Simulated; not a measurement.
**Li6Ag: one candidate of a structure search**

Aim: relax a trial structure of Li6Ag and see where it ends.

Program: an electronic-structure code. Level of theory: DFT PBE, scalar-relativistic, plane waves, PAW. These are calculated values, not measurements.

## (1) The system as given

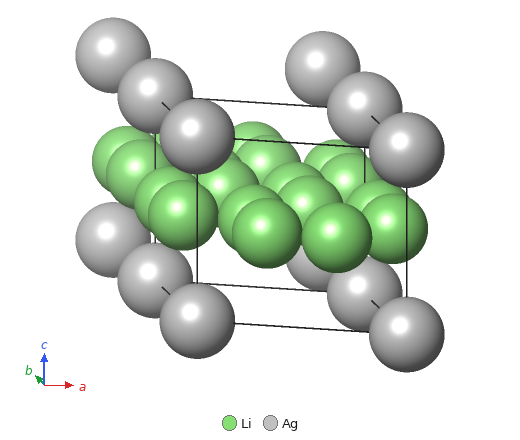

Start, viewed slightly off an axis; lithium green, silver light grey. 1×2×1 cells are drawn. Atoms on the faces are drawn again on the opposite ones.

As a file:

```xyz
7
Lattice="4.5939 0.0000 0.0000 -2.2970 3.9785 0.0000 0.0000 0.0000 3.8927" Properties=species:S:1:pos:R:3 pbc="T T T"
Li   -0.7663    1.3273    1.9463
Li    1.5307    2.6512    1.9463
Li    1.5326    0.0000    1.9463
Li   -1.5307    2.6512    1.9463
Li    0.7663    1.3273    1.9463
Li    3.0613    0.0000    1.9463
Ag    0.0000    0.0000    0.0000
```

The cell is invented: species swapped into a database cell of LiC6 (P6/mmm, No. 191), with Ag on the Li sites and Li on the C sites. The dimensions are guesses.

## (2) A first look at the guess

input.yaml reads:

```yaml
crystal:
  lattice:
    - [4.59391848, 0.0, 0.0]
    - [-2.29695924, 3.97845011, 0.0]
    - [0.0, 0.0, 3.89268354]
  atoms:
    - { symbol: Li, position: [0.0, 0.33361241, 0.5] }
    - { symbol: Li, position: [0.66638759, 0.66638759, 0.5] }
    - { symbol: Li, position: [0.33361241, 0.0, 0.5] }
    - { symbol: Li, position: [0.0, 0.66638759, 0.5] }
    - { symbol: Li, position: [0.33361241, 0.33361241, 0.5] }
    - { symbol: Li, position: [0.66638759, 0.0, 0.5] }
    - { symbol: Ag, position: [0.0, 0.0, 0.0] }
basis:
  ecutwfc: 420
kpoints:
  mp_grid: { grid: [6, 6, 4] }
hamiltonian:
  xc: pbe
scf:
  occupations: { method: gaussian, width: 0.1 }
  lower_state_search: "off"
output:
  forces: true
  stress: true
  eigenvalues: true
```

Launch:

```sh
$ dft run input.yaml --threads 1 --pin off --max-ram 2048MiB --backend cpu --events-out ev --progress --plain --runs-dir out
```

The log of the run, shortened:

```text
Warning: RAYON_NUM_THREADS=1 ignored (pool sized by the plan → 1); use --threads N
[...]
Pseudopotentials: kind: paw
Pseudopotential: Li, paw, valence charge 3, recommended cutoff 420 eV (normal), Li.paw
Pseudopotential: Ag, paw, valence charge 19, recommended cutoff 420 eV (normal), Ag.paw
Functional definition: PBE
[...]
Crystal: 7 atoms, lattice volume = 71.145 Å³
Basis set: ecut = 420 eV, 1387 PW (Γ), exchange–correlation on 64×64×54 points (8 copies of the dense FFT grid, shifted against one another)
Bands: 26, of which v1, the nominal top of the filled ones, is band 19 counted from 1 (18 counted from 0)
Symmetry: 24 space group operations
Space group: P6/mmm (ITA 191), of the structure as read, at distance tolerance 4.1e-5 Å
k-points: 21 of 144
[...]
SCF iter   1: F=—  HF=-8803.469519 eV  |F-HF|=—  |Δ(HF+E_count)|=         —  Δρ=1.49e-2  dr2=3.23e-1  ethr=1.77e-3  ⟨swp⟩=6.4  Hψ=2544  notcnv=0  defer=5
[...]
SCF iter   8: F=-8803.385728 eV  HF=-8803.385728 eV  |F-HF|=1.37e-8  |Δ(HF+E_count)|=   1.45e-7  Δρ=7.19e-6  dr2=6.06e-8  ethr=2.70e-10  ⟨swp⟩=7.9  Hψ=2367  notcnv=0
[...]
SCF converged after 8 iterations
Free energy (F): -8803.385728 eV
[...]
E sigma→0 (E₀):  -8803.375568 eV
Entropy (-TS):   -0.020320 eV (-2.903 meV/atom)
Fermi energy:    7.462375 eV
[...]
--- Forces (eV/Å), atoms counted from 1 ---
  atom   1  Li    -0.37221879     0.64470186     0.00000000
  atom   2  Li    -0.37221879    -0.64470186     0.00000000
  atom   3  Li     0.74443759     0.00000000     0.00000000
  atom   4  Li     0.37221879    -0.64470186     0.00000000
  atom   5  Li     0.37221879     0.64470186     0.00000000
  atom   6  Li    -0.74443759     0.00000000     0.00000000
  atom   7  Ag     0.00000000    -0.00000000     0.00000000
[...]
--- Stress (GPa, compression-positive) ---
       64.179085       0.000000       0.000000
        0.000000      64.179085       0.000000
        0.000000       0.000000      12.617835
  P = ⅓ Tr σ = 46.9920 GPa (469.920 kbar)
--- Band table (eV; the first three rows and the last of 21) ---
  k-point 0: bands = ["-84.9679", "-48.5523", "-48.3752", "-48.3752", "-42.1417", "-40.7422", "-40.7422", "-40.7355", "-40.7355", "-39.3191", "1.3320", "2.3135", "2.3135", "2.7899", "2.7899", "2.9372", "6.6528", "7.0493", "7.3932", "10.9163", "10.9163", "13.2315", "13.2315", "15.6438", [...]
[...]
```

Wall time 2.6 s (1 thread of Arm Neoverse V1, shared host); peak memory 0.33 GiB.

The probe gives pressure 47.0 GPa, largest force 0.74 eV/Å, gap on this mesh none (metal). A guess like this is first relaxed loosely on the coarse mesh.

## (3) Rough relaxation on the coarse mesh

Changes to input.yaml since step 2:

```diff
@@ -26 +26,6 @@
   eigenvalues: true
+relax:
+  adjacent_minimum: "off"
+  f_tol: 0.04
+  max_steps: 70
+  cell: { stress_tol: 0.4 }
```

Launch:

```sh
$ dft run input.yaml --threads 1 --pin off --max-ram 2048MiB --backend cpu --events-out ev --progress --plain --runs-dir out
```

The log of the run:

```text
Warning: RAYON_NUM_THREADS=1 ignored (pool sized by the plan → 1); use --threads N
Engine: dft, aarch64-unknown-linux-gnu
[... 4 set-up lines as earlier in the session ...]
  parameter kappa = 0.804
  parameter beta = 0.06672455060314922
  exchange = pbe_x(kappa = kappa, mu = beta*pi^2/3)
  correlation = pbe_c(beta = beta)
Crystal: 7 atoms, lattice volume = 71.145 Å³
Basis set: ecut = 420 eV, 1387 PW (Γ), exchange–correlation on 64×64×54 points (8 copies of the dense FFT grid, shifted against one another)
Bands: 26, of which v1, the nominal top of the filled ones, is band 19 counted from 1 (18 counted from 0)
[... 2 set-up lines as earlier in the session ...]
k-points: 21 of 144
Non-local potential: Li, projectors of the file, l = 0: 3, l = 1: 2, l = 2: 1
Non-local potential: Ag, projectors of the file, l = 0: 3, l = 1: 2, l = 2: 2, l = 3: 1
PAW form: soft (Blöchl's): semilocal exchange-correlation on the pseudo side does not see the compensation charge
PAW one-centre angular grid: Li, 110 points (default); XC on 64 Gauss nodes
PAW one-centre angular grid: Ag, 590 points (default); XC on 64 Gauss nodes
Initial density: superposition of atomic densities (neutral atoms: chi_scale 0, normalization atom), corrected by the library's trained network
Initial wavefunctions: pseudopotential atomic-orbital guess
Functional: x = pbe(κ = 0.804, μ = 0.2195149727645171), c = pbe(β = 0.06672455060314922)
SCF iter   1: F=—  HF=-8803.469519 eV  |F-HF|=—  |Δ(HF+E_count)|=         —  Δρ=1.49e-2  dr2=3.23e-1  ethr=1.77e-3  ⟨swp⟩=6.4  Hψ=2544  notcnv=0  defer=5
preconditioner: auto → Kerker (q_TF=auto, 2.447 Å⁻¹)  [metal: Δε(μ)=0.024 eV  Ē_g=8.710 eV  σ=0.100 eV  W_gap=0.14  n_scr=20 (ndim 8)  ℏωp=18.2 eV  f_vac=0.000  D(μ)=3.96/eV (n_scr^D=32)]
SCF iter   2: F=—  HF=-8803.411856 eV  |F-HF|=—  |Δ(HF+E_count)|=   5.77e-2  Δρ=8.54e-3  dr2=1.02e-1  ethr=8.74e-4  ⟨swp⟩=1.7  Hψ=735  notcnv=0  defer=16
SCF iter   3: F=—  HF=-8803.385985 eV  |F-HF|=—  |Δ(HF+E_count)|=   2.59e-2  Δρ=1.82e-3  dr2=2.77e-3  ethr=2.76e-4  ⟨swp⟩=2.0  Hψ=650  notcnv=0  defer=16
SCF iter   4: F=—  HF=-8803.385686 eV  |F-HF|=—  |Δ(HF+E_count)|=   2.99e-4  Δρ=8.64e-4  dr2=6.27e-4  ethr=7.49e-6  ⟨swp⟩=2.1  Hψ=776  notcnv=0  defer=25
SCF iter   5: F=—  HF=-8803.385752 eV  |F-HF|=—  |Δ(HF+E_count)|=   6.53e-5  Δρ=2.27e-4  dr2=8.81e-5  ethr=1.70e-6  ⟨swp⟩=2.0  Hψ=554  notcnv=0  defer=25
SCF iter   6: F=—  HF=-8803.385729 eV  |F-HF|=—  |Δ(HF+E_count)|=   2.25e-5  Δρ=7.11e-5  dr2=9.01e-6  ethr=2.38e-7  ⟨swp⟩=1.8  Hψ=533  notcnv=0  defer=30
SCF iter   7: F=—  HF=-8803.385728 eV  |F-HF|=—  |Δ(HF+E_count)|=   1.26e-6  Δρ=2.18e-5  dr2=8.51e-7  ethr=2.43e-8  ⟨swp⟩=2.0  Hψ=610  notcnv=0  defer=30
SCF iter   8: F=-8803.385728 eV  HF=-8803.385728 eV  |F-HF|=1.36e-8  |Δ(HF+E_count)|=   1.45e-7  Δρ=7.19e-6  dr2=6.06e-8  ethr=2.70e-10  ⟨swp⟩=9.0  Hψ=2298  notcnv=0
SCF 1 converged in 8 iterations: F = -8803.385728 eV  dr2 = 6.06e-8
relax step   1: F+E_penalty+E_count = -8803.38572784 eV  Δ(F+E_penalty+E_count) = +0.000e0 eV  max|allowed force component| = 7.444e-1 eV/Å  Δτ_max = 0.0000 Å  P = +46.992 GPa  Ω = 71.145 Å³  (8 SCF iters, dr2 threshold 1.00e-7 eV, accepted)
[... from here on, the SCF cycles and remarks between the steps are left out ...]
relax step   2: F+E_penalty+E_count = -8806.00610722 eV  Δ(F+E_penalty+E_count) = -2.620e0 eV  max|allowed force component| = 3.963e-1 eV/Å  Δτ_max = 0.0038 Å  P = +33.459 GPa  Ω = 80.148 Å³  energy of the carried Pulay correction = -1.166e-3 eV  (8 SCF iters, dr2 threshold 7.00e-7 eV, accepted)
relax step   3: F+E_penalty+E_count = -8808.03797991 eV  Δ(F+E_penalty+E_count) = -2.032e0 eV  max|allowed force component| = 1.769e-1 eV/Å  Δτ_max = 0.0056 Å  P = +25.223 GPa  Ω = 87.777 Å³  energy of the carried Pulay correction = -2.051e-3 eV  (8 SCF iters, dr2 threshold 7.00e-7 eV, accepted)
relax step   4: F+E_penalty+E_count = -8809.69620942 eV  Δ(F+E_penalty+E_count) = -1.658e0 eV  max|allowed force component| = 4.136e-2 eV/Å  Δτ_max = 0.0030 Å  P = +18.711 GPa  Ω = 95.654 Å³  energy of the carried Pulay correction = -2.881e-3 eV  (8 SCF iters, dr2 threshold 7.00e-7 eV, accepted)
relax step   5: F+E_penalty+E_count = -8810.98547519 eV  Δ(F+E_penalty+E_count) = -1.289e0 eV  max|allowed force component| = 2.304e-2 eV/Å  Δτ_max = 0.0002 Å  P = +13.133 GPa  Ω = 103.479 Å³  energy of the carried Pulay correction = -3.634e-3 eV  (8 SCF iters, dr2 threshold 7.00e-7 eV, accepted)
relax step   6: F+E_penalty+E_count = -8811.94063100 eV  Δ(F+E_penalty+E_count) = -9.552e-1 eV  max|allowed force component| = 1.889e-2 eV/Å  Δτ_max = 0.0007 Å  P = +7.819 GPa  Ω = 110.818 Å³  energy of the carried Pulay correction = -4.282e-3 eV  (8 SCF iters, dr2 threshold 7.00e-7 eV, accepted)
relax step   7: F+E_penalty+E_count = -8812.61302346 eV  Δ(F+E_penalty+E_count) = -6.724e-1 eV  max|allowed force component| = 1.279e-2 eV/Å  Δτ_max = 0.0053 Å  P = +5.184 GPa  Ω = 110.897 Å³  energy of the carried Pulay correction = -4.289e-3 eV  (7 SCF iters, dr2 threshold 7.00e-7 eV, accepted)
relax step   8: F+E_penalty+E_count = -8813.28779538 eV  Δ(F+E_penalty+E_count) = -6.748e-1 eV  max|allowed force component| = 9.455e-2 eV/Å  Δτ_max = 0.0040 Å  P = +0.408 GPa  Ω = 112.358 Å³  energy of the carried Pulay correction = -4.412e-3 eV  (8 SCF iters, dr2 threshold 7.00e-7 eV, accepted)
relax step   9: F+E_penalty+E_count = -8813.62564301 eV  Δ(F+E_penalty+E_count) = -3.378e-1 eV  max|allowed force component| = 7.841e-3 eV/Å  Δτ_max = 0.0078 Å  P = -4.990 GPa  Ω = 114.743 Å³  energy of the carried Pulay correction = -4.609e-3 eV  (7 SCF iters, dr2 threshold 7.00e-7 eV, accepted)
relax step  10: F+E_penalty+E_count = -8813.98334617 eV  Δ(F+E_penalty+E_count) = -3.577e-1 eV  max|allowed force component| = 6.226e-2 eV/Å  Δτ_max = 0.0020 Å  P = -3.477 GPa  Ω = 108.533 Å³  energy of the carried Pulay correction = -4.086e-3 eV  (7 SCF iters, dr2 threshold 7.00e-7 eV, accepted)
relax step  11: F+E_penalty+E_count = -8814.18767753 eV  Δ(F+E_penalty+E_count) = -2.043e-1 eV  max|allowed force component| = 1.102e-1 eV/Å  Δτ_max = 0.0067 Å  P = -0.713 GPa  Ω = 101.669 Å³  energy of the carried Pulay correction = -3.465e-3 eV  (7 SCF iters, dr2 threshold 7.00e-7 eV, accepted)
relax step  12: F+E_penalty+E_count = -8814.20632792 eV  Δ(F+E_penalty+E_count) = -1.865e-2 eV  max|allowed force component| = 5.496e-2 eV/Å  Δτ_max = 0.0083 Å  P = -0.081 GPa  Ω = 99.052 Å³  energy of the carried Pulay correction = -3.216e-3 eV  (6 SCF iters, dr2 threshold 7.00e-7 eV, accepted)
relax step  13: F+E_penalty+E_count = -8814.20899149 eV  Δ(F+E_penalty+E_count) = -2.664e-3 eV  max|allowed force component| = 3.201e-2 eV/Å  Δτ_max = 0.0010 Å  P = +0.216 GPa  Ω = 99.239 Å³  energy of the carried Pulay correction = -3.234e-3 eV  (5 SCF iters, dr2 threshold 7.00e-7 eV, accepted)
relax step  14: F+E_penalty+E_count = -8815.36914188 eV  Δ(F+E_penalty+E_count) = -1.160e0 eV  max|allowed force component| = 2.222e-2 eV/Å  Δτ_max = 0.0000 Å  P = +12.199 GPa  Ω = 99.239 Å³  stress off target by 1.78e1 GPa  SCF on the basis re-selected at this cell (its energy is not comparable with the rows above)  (8 SCF iters)
relax step  15: F+E_penalty+E_count = -8816.07988507 eV  Δ(F+E_penalty+E_count) = -7.107e-1 eV  max|allowed force component| = 2.066e-2 eV/Å  Δτ_max = 0.0089 Å  P = +8.897 GPa  Ω = 106.583 Å³  energy of the carried Pulay correction = -7.502e-4 eV  (6 SCF iters, dr2 threshold 7.00e-7 eV, accepted)
relax step  16: F+E_penalty+E_count = -8816.60914098 eV  Δ(F+E_penalty+E_count) = -5.293e-1 eV  max|allowed force component| = 5.186e-2 eV/Å  Δτ_max = 0.0179 Å  P = +6.504 GPa  Ω = 114.172 Å³  energy of the carried Pulay correction = -1.767e-3 eV  (7 SCF iters, dr2 threshold 7.00e-7 eV, accepted)
relax step  17: F+E_penalty+E_count = -8816.98280483 eV  Δ(F+E_penalty+E_count) = -3.737e-1 eV  max|allowed force component| = 2.329e-3 eV/Å  Δτ_max = 0.0088 Å  P = +4.183 GPa  Ω = 122.714 Å³  energy of the carried Pulay correction = -3.187e-3 eV  (7 SCF iters, dr2 threshold 7.00e-7 eV, accepted)
relax step  18: F+E_penalty+E_count = -8817.23183445 eV  Δ(F+E_penalty+E_count) = -2.490e-1 eV  max|allowed force component| = 5.071e-2 eV/Å  Δτ_max = 0.0182 Å  P = +2.492 GPa  Ω = 131.177 Å³  energy of the carried Pulay correction = -4.519e-3 eV  (7 SCF iters, dr2 threshold 7.00e-7 eV, accepted)
relax step  19: F+E_penalty+E_count = -8817.36017095 eV  Δ(F+E_penalty+E_count) = -1.283e-1 eV  max|allowed force component| = 1.697e-2 eV/Å  Δτ_max = 0.0068 Å  P = +0.851 GPa  Ω = 139.332 Å³  energy of the carried Pulay correction = -5.676e-3 eV  (6 SCF iters, dr2 threshold 7.00e-7 eV, accepted)
relax step  20: F+E_penalty+E_count = -8817.39764592 eV  Δ(F+E_penalty+E_count) = -3.747e-2 eV  max|allowed force component| = 4.912e-2 eV/Å  Δτ_max = 0.0035 Å  P = +0.210 GPa  Ω = 142.196 Å³  energy of the carried Pulay correction = -6.068e-3 eV  (7 SCF iters, dr2 threshold 7.00e-7 eV, accepted)
relax step  21: F+E_penalty+E_count = -8817.39876024 eV  Δ(F+E_penalty+E_count) = -1.114e-3 eV  max|allowed force component| = 2.415e-2 eV/Å  Δτ_max = 0.0135 Å  P = -0.115 GPa  Ω = 142.395 Å³  energy of the carried Pulay correction = -6.102e-3 eV  (8 SCF iters, dr2 threshold 1.51e-7 eV, accepted)
relax step  22: F+E_penalty+E_count = -8817.51562357 eV  Δ(F+E_penalty+E_count) = -1.169e-1 eV  max|allowed force component| = 2.519e-2 eV/Å  Δτ_max = 0.0000 Å  P = +1.168 GPa  Ω = 142.395 Å³  stress off target by 1.51e0 GPa  SCF on the basis re-selected at this cell (its energy is not comparable with the rows above)  (7 SCF iters)
relax step  23: F+E_penalty+E_count = -8817.56614497 eV  Δ(F+E_penalty+E_count) = -5.052e-2 eV  max|allowed force component| = 1.809e-2 eV/Å  Δτ_max = 0.0208 Å  P = +0.139 GPa  Ω = 153.598 Å³  energy of the carried Pulay correction = -7.294e-4 eV  (7 SCF iters, dr2 threshold 7.00e-7 eV, accepted)
relax step  24: F+E_penalty+E_count = -8817.57288330 eV  Δ(F+E_penalty+E_count) = -6.738e-3 eV  max|allowed force component| = 3.502e-2 eV/Å  Δτ_max = 0.0008 Å  P = +0.130 GPa  Ω = 154.889 Å³  energy of the carried Pulay correction = -8.303e-4 eV  (9 SCF iters, accepted)
relax step  25: F+E_penalty+E_count = -8817.57340467 eV  Δ(F+E_penalty+E_count) = -5.214e-4 eV  max|allowed force component| = 3.500e-2 eV/Å  Δτ_max = 0.0000 Å  P = +0.123 GPa  Ω = 154.889 Å³  stress off target by 1.46e-1 GPa  SCF on the basis re-selected at this cell (its energy is not comparable with the rows above)  (6 SCF iters)
basis re-selected at this cell: Δ(F+E_penalty+E_count) = -5.214e-4 eV, ΔP = -0.007 GPa vs the last step (what re-selecting the basis moved, of the pressure what is left beyond the Pulay correction that the steps carried, after the strain that the cell walked since its last selection, with what the two solves' SCF thresholds leave and, on support functions, any second-order correction that the steps lacked; it is no measure of the basis error at this ecutwfc). This SCF's stress stands 1.46e-1 GPa from its target on what of the cell is left free (relax.cell.stress_tol is 4.00e-1 GPa) and its largest allowed force component is 3.50e-2 eV/Å (relax.f_tol is 4.00e-2 eV/Å): within both
SCF converged after 6 iterations
Free energy (F): -8817.573405 eV
Harris-Foulkes:  -8817.573405 eV  (|F-HF|=4.18e-11)
Internal energy: -8817.539853 eV  (E = F + TS)
E sigma→0 (E₀):  -8817.556629 eV
Entropy (-TS):   -0.033552 eV (-4.793 meV/atom)
Fermi energy:    2.498442 eV
--- Per-component energies (eV) ---
  E_band       = -1047.561749
  E_kinetic    = 654.113047
  E_local      = -6339.877151  (includes V_loc(G=0)·N_el)
  E_nonlocal   = -120.722931
  E_hartree    = 2778.689210
  E_xc         = -245.191576
  E_vxc        = -312.515233  (∫ρ·V_xc dr)
  E_paw        = -4027.069243  (= ΣΔE_a)
  E_vpaw       = -485.938323  (= ΣTr[D̂ρ^β])
  E_aug_tail   = 0.000422  (compensation charges beyond the density's cutoff)
  E_ewald      = -1517.481631
  E_smearing   = -0.033552  (= −TS)
  E_closure    = 0.000000  (closes the sum)
  Σ components = -8817.573405   (vs F -8817.573405, Δ=0.00e0)
--- Forces (eV/Å), atoms counted from 1 ---
  atom   1  Li    -0.01749901     0.03030917     0.00000000
  atom   2  Li    -0.01749901    -0.03030917     0.00000000
  atom   3  Li     0.03499802     0.00000000     0.00000000
  atom   4  Li     0.01749901    -0.03030917     0.00000000
  atom   5  Li     0.01749901     0.03030917     0.00000000
  atom   6  Li    -0.03499802    -0.00000000     0.00000000
  atom   7  Ag    -0.00000000    -0.00000000     0.00000000
  max |Σ_I F_I| component: 1.62e-17 eV/Å
--- Stress (GPa, compression-positive) ---
        0.146458       0.000000       0.000000
        0.000000       0.146458       0.000000
        0.000000       0.000000       0.077580
  P = ⅓ Tr σ = 0.1235 GPa (1.235 kbar)
--- Band table (eV; the first three rows and the last of 21) ---
  k-point 0: bands = ["-89.7169", "-53.1859", "-53.1859", "-53.1007", "-44.4955", "-44.4774", "-44.4774", "-44.4678", "-44.4678", "-44.4499", "-3.2276", "-2.2345", "-2.2345", "-2.0733", "-1.3835", "-1.3835", "0.5871", "0.9399", "0.9399", "1.8774", "1.9784", "1.9784", "5.5500", "5.5500", "6.6897", "6.6897"]
[... 3 lines left out ...]
--- Relaxed structure (22 steps of the walk, 22 accepted, 3 SCFs on fresh bases) ---
  F+E_penalty+E_count = -8817.57340467 eV   max|allowed force component| = 3.500e-2 eV/Å   (the final SCF, on the basis selected at the relaxed cell)
  cell:  # Å, volume = 154.8894 Å³
    - [7.922211368767886, 2.2775629739401984e-33, 0.0]
    - [-3.961105684383943, 6.860836299502879, 0.0]
    - [0.0, 0.0, 2.8496946952889934]
  atoms:
    - { symbol: Li, position: [-5.551115123125783e-17, 0.3249710889260628, 0.49999999999999994] }
    - { symbol: Li, position: [0.6750289110739371, 0.6750289110739373, 0.49999999999999994] }
    - { symbol: Li, position: [0.3249710889260629, -1.0414108626120597e-19, 0.49999999999999994] }
    - { symbol: Li, position: [5.551115123125783e-17, 0.6750289110739373, 0.49999999999999994] }
    - { symbol: Li, position: [0.32497108892606286, 0.3249710889260628, 0.49999999999999994] }
    - { symbol: Li, position: [0.6750289110739373, -1.0414108626120597e-19, 0.49999999999999994] }
    - { symbol: Ag, position: [2.336678877936011e-19, -1.041410862612061e-19, 0.0] }
```

Wall time 89 s (1 thread of Arm Neoverse V1, shared host); peak memory 0.41 GiB.

The steps of the relaxation:

```
step  energy from step 1 (eV/cell)  largest force component (eV/Å)  pressure (GPa)  volume (Å³)
   1                        0.0000                          0.7444           46.99        71.15
   2                       -2.6204                          0.3963           33.46        80.15
   3                       -4.6523                          0.1769           25.22        87.78
   4                       -6.3105                          0.0414           18.71        95.65
   5                       -7.5997                          0.0230           13.13       103.48
   6                       -8.5549                          0.0189            7.82       110.82
   7                       -9.2273                          0.0128            5.18       110.90
   8                       -9.9021                          0.0946            0.41       112.36
   9                      -10.2399                          0.0078           -4.99       114.74
  10                      -10.5976                          0.0623           -3.48       108.53
  11                      -10.8020                          0.1102           -0.71       101.67
  12                      -10.8206                          0.0550           -0.08        99.05
  13                      -10.8233                          0.0320            0.22        99.24
  14                      -11.9834                          0.0222           12.20        99.24
  15                      -12.6942                          0.0207            8.90       106.58
  16                      -13.2234                          0.0519            6.50       114.17
  17                      -13.5971                          0.0023            4.18       122.71
  18                      -13.8461                          0.0507            2.49       131.18
  19                      -13.9744                          0.0170            0.85       139.33
  20                      -14.0119                          0.0491            0.21       142.20
  21                      -14.0130                          0.0242           -0.11       142.39
  22                      -14.1299                          0.0252            1.17       142.39
  23                      -14.1804                          0.0181            0.14       153.60
  24                      -14.1872                          0.0350            0.13       154.89
  25                      -14.1877                          0.0350            0.12       154.89
```

Step 1 is the start. Steps 14, 22, 25 each repeat the geometry before them on a plane-wave basis chosen anew, so the energy can jump there without any move.

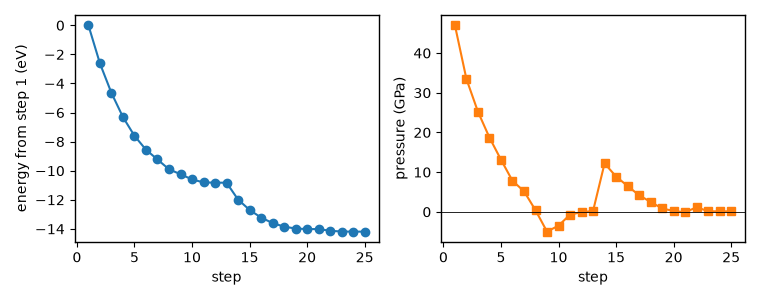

Energy and pressure along the relaxation.

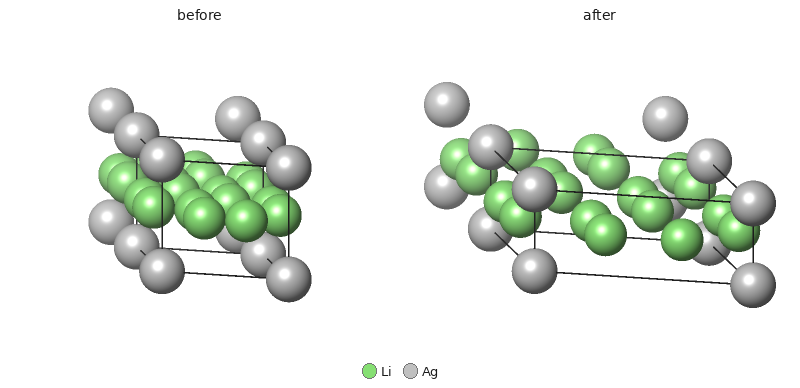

The structure before (left) and after (right) the relaxation, drawn at the same scale.

|  | before | after | change |
| --- | --- | --- | --- |
| a (Å) | 4.594 | 7.922 | +72.4 % |
| b (Å) | 4.594 | 7.922 | +72.4 % |
| c (Å) | 3.893 | 2.850 | -26.8 % |
| volume (Å³/atom) | 10.16 | 22.13 | +117.7 % |
| shortest distance (Å) | 1.529 | 2.574 | +68.4 % |
| space group (0.01 Å) | P6/mmm | P6/mmm | same |

Forces and stress were held to the start's 24 operations: a distortion of lower symmetry was not tested.

(Part 1 of 2 ends here.)
